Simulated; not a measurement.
**CH6SSi2: reading failed and doubtful runs**

Aim: try 4 inputs for CH6SSi2 as typed, read how each ends, and find what has to change.

The runs use an electronic-structure code, Gaussian basis; the settings change from run to run.

### 1 The relaxed structure

The structure was relaxed beforehand with PBE0-D4 in a triple-zeta def2 set.

SMILES `[SiH3][SiH]1CS1`, 10 atoms, charge 0, spin multiplicity 1.

Atoms are counted from 1 here; the program's logs count them from 0.

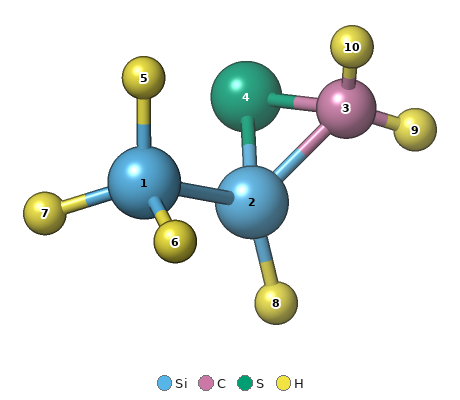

The structure; silicon blue, carbon pink, sulfur teal, hydrogen yellow; atoms are numbered from 1 in the order of the file.

As a file:

```mol
CH6SSi2
  3D, bonds by distance, orders not assigned

 10 10  0  0  0  0  0  0  0  0999 V2000
   -1.3863    0.7793   -0.8376 Si  0  0
   -0.1088   -0.7241    0.3938 Si  0  0
    1.6438   -0.2862    0.7913 C   0  0
    1.5690   -1.5373   -0.5703 S   0  0
   -0.4527    1.6771   -1.5648 H   0  0
   -2.2620    1.5860    0.0553 H   0  0
   -2.2401    0.0483   -1.8102 H   0  0
   -0.8168   -1.5971    1.3628 H   0  0
    2.0892   -0.6686    1.7049 H   0  0
    2.0478    0.6715    0.4780 H   0  0
  1  2  8  0
  2  3  8  0
  3  4  8  0
  1  5  8  0
  1  6  8  0
  1  7  8  0
  2  8  8  0
  3  9  8  0
  3 10  8  0
  2  4  8  0
M  END
```

### 2 Attempt 1

in.yaml reads:

```yaml
crystal:
  periodic: [false, false, false]
  atoms:
    - {symbol: Si, position_ang: [-1.386286, 0.779338, -0.837631]}
    - {symbol: Si, position_ang: [-0.108753, -0.724127, 0.393751]}
    - {symbol: C, position_ang: [1.643762, -0.286221, 0.791270]}
    - {symbol: S, position_ang: [1.568979, -1.537288, -0.570337]}
    - {symbol: H, position_ang: [-0.452704, 1.677086, -1.564795]}
    - {symbol: H, position_ang: [-2.261979, 1.585956, 0.055348]}
    - {symbol: H, position_ang: [-2.240063, 0.048350, -1.810201]}
    - {symbol: H, position_ang: [-0.816802, -1.597148, 1.362815]}
    - {symbol: H, position_ang: [2.089209, -0.668649, 1.704876]}
    - {symbol: H, position_ang: [2.047835, 0.671502, 0.478004]}
basis:
  gaussian: {orbitals: aug-cc-pVTZ}
magnetization: {spin_polarized: true, initial_magnetization: 0}
hamiltonian: {xc: {name: rPW86-PBE}, dispersion: d3bjatm}
accuracy: high
output: {forces: true}
```

On the command line:

```bash
dft run in.yaml --threads 2 --pin off --events-out ev --progress --plain --max-ram 4352MiB
```

Log:

```text
Functional definition: rPW86-PBE
  name "rPW86-PBE"
  cite "Murray, Lee & Langreth, J. Chem. Theory Comput. 5, 2754 (2009) doi:10.1021/ct900365q"
  cite "Perdew, Burke & Ernzerhof, Phys. Rev. Lett. 77, 3865 (1996) doi:10.1103/PhysRevLett.77.3865"
  parent pbe
  exchange = rpw86_x
  correlation = pbe_c
5052 factors; integrals over basis functions are off by at most 4.0e-9 eV
Error: with its mean field the run needs 5.31 GiB of memory, and 4.25 GiB are given
refused for memory
```

It took 19 s on 2 threads of Intel Xeon 6975P-C, shared host; peak memory 2.5 GiB.

**Diagnosis.** The program refused the input before any cycle. It says: «with its mean field the run needs 5.31 GiB of memory, and 4.25 GiB are given» The run needs more memory than it was given. It asks for 5.31 GiB, and 4.25 GiB are there. Remedy: raise the memory limit.

### 3 Attempt 2

in.yaml reads:

```yaml
crystal:
  periodic: [true, true, true]
  atoms:
    - {symbol: Si, position_ang: [-1.386286, 0.779338, -0.837631]}
    - {symbol: Si, position_ang: [-0.108753, -0.724127, 0.393751]}
    - {symbol: C, position_ang: [1.643762, -0.286221, 0.791270]}
    - {symbol: S, position_ang: [1.568979, -1.537288, -0.570337]}
    - {symbol: H, position_ang: [-0.452704, 1.677086, -1.564795]}
    - {symbol: H, position_ang: [-2.261979, 1.585956, 0.055348]}
    - {symbol: H, position_ang: [-2.240063, 0.048350, -1.810201]}
    - {symbol: H, position_ang: [-0.816802, -1.597148, 1.362815]}
    - {symbol: H, position_ang: [2.089209, -0.668649, 1.704876]}
    - {symbol: H, position_ang: [2.047835, 0.671502, 0.478004]}
basis:
  gaussian: {orbitals: def2-TZVPD, point_charges: [{charge: 2.00, position_ang: [5.146, 0.886, -0.512]}]}
hamiltonian: {xc: {name: wPBEh}}
scf: {lower_state_search: full}
output: {forces: true}
```

Same command.

Log:

```text
Error: YAML parse error: error: line 2 column 3: crystal: missing field `lattice` (a structure is typed as `lattice` and `atoms`, a molecule's as `atoms` in Å alone, or read from a run's directory, `checkpoint`)
 --> <input>:2:3
  |
1 | crystal:
2 |   periodic: [true, true, true]
  |   ^ crystal: missing field `lattice` (a structure is typed as `lattice` and `atoms`, a molecule's as `atoms` in Å alone, or read from a run's directory, `checkpoint`)
3 |   atoms:
4 |     - {symbol: Si, position_ang: [-1.386286, 0.779338, -0.837631]}
  |
```

Run time: 0.05 s. Hardware: 2 threads of Intel Xeon 6975P-C, shared host.

Diagnosis: The program refused the input. The molecule is marked periodic without a cell. To mend it, set periodic to false, or give a lattice, and remove the point charge.

### 4 Attempt 3

in.yaml reads:

```yaml
crystal:
  periodic: [false, false, false]
  atoms:
    - {symbol: Si, position_ang: [-1.386286, 0.779338, -0.837631]}
    - {symbol: Si, position_ang: [-0.108753, -0.724127, 0.393751]}
    - {symbol: C, position_ang: [1.643762, -0.286221, 0.791270]}
    - {symbol: S, position_ang: [1.568979, -1.537288, -0.570337]}
    - {symbol: H, position_ang: [-0.452704, 1.677086, -1.564795]}
    - {symbol: H, position_ang: [-2.261979, 1.585956, 0.055348]}
    - {symbol: H, position_ang: [-2.240063, 0.048350, -1.810201]}
    - {symbol: H, position_ang: [-0.816802, -1.597148, 1.362815]}
    - {symbol: H, position_ang: [2.089209, -0.668649, 1.704876]}
    - {symbol: H, position_ang: [2.047835, 0.671502, 0.478004]}
basis:
  gaussian: {orbitals: "6-311G**"}
magnetization: {spin_polarized: true, initial_magnetization: 2}
hamiltonian: {xc: {name: rPW86-PBE}, dispersion: d4}
output: {forces: true}
```

Same command.

Log:

```text
Error: <dir> can't be read: No such file or directory (os error 2)
```

Run time: 0.05 s. Hardware: 2 threads of Intel Xeon 6975P-C, shared host.

Diagnosis: Nothing was computed: the input was turned down at the start. It says: «<dir> can't be read: No such file or directory (os error 2)» The basis set isn't in the library under that name. Remedy: name a listed orbital basis. The input also asks for charge 0 and multiplicity 3, not those of the species named; set them back first.

### 5 Attempt 4

in.yaml reads:

```yaml
crystal:
  periodic: [false, false, false]
  atoms:
    - {symbol: D, position_ang: [-1.194514, 0.563561, -0.518863]}
    - {symbol: Si, position_ang: [-0.197027, -0.504999, 0.560558]}
    - {symbol: C, position_ang: [1.669240, -0.260559, 0.957505]}
    - {symbol: S, position_ang: [1.689100, -1.631974, -0.513598]}
    - {symbol: H, position_ang: [-0.528477, 1.857276, -1.819804]}
    - {symbol: H, position_ang: [-2.136612, 1.535212, 0.268750]}
    - {symbol: H, position_ang: [-2.122779, -0.195424, -1.614597]}
    - {symbol: H, position_ang: [-0.790960, -1.769506, 0.997684]}
    - {symbol: H, position_ang: [2.407483, -0.507578, 1.733090]}
    - {symbol: H, position_ang: [1.972247, 0.639182, 0.363536]}
basis:
  gaussian: {orbitals: aug-cc-pVDZ, fitting: {mean_field: cc-pVTZ-jkfit}}
hamiltonian: {xc: {name: wB97X}}
scf: {lower_state_search: light}
```

Same command.

Log:

```text
Error: YAML parse error: error: line 4 column 16: `D` is not an element symbol (H … Og, case-exact)
 --> <input>:4:16
  |
2 |   periodic: [false, false, false]
3 |   atoms:
4 |     - {symbol: D, position_ang: [-1.194514, 0.563561, -0.518863]}
  |                ^ `D` is not an element symbol (H … Og, case-exact)
5 |     - {symbol: Si, position_ang: [-0.197027, -0.504999, 0.560558]}
6 |     - {symbol: C, position_ang: [1.669240, -0.260559, 0.957505]}
  |
```

Run time: 0.05 s. Hardware: 2 threads of Intel Xeon 6975P-C, shared host.

What is wrong: Refused before any calculation. An element symbol is wrong. Its coordinates are also moved off the relaxed structure. To mend it, correct the symbol.

### 6 Summary

| attempt | level | ended | cause | time |
| --- | --- | --- | --- | --- |
| 1 | rPW86-PBE/aug-cc-pVTZ | refused | the run needs more memory than it was given | 19 s |
| 2 | wPBEh/def2-TZVPD | refused | the molecule is marked periodic without a cell | 0.05 s |
| 3 | rPW86-PBE/6-311G** | refused | the basis set isn't in the library under that name | 0.05 s |
| 4 | wB97X/aug-cc-pVDZ | refused | an element symbol is wrong | 0.05 s |

**Reading.** 4 refused.
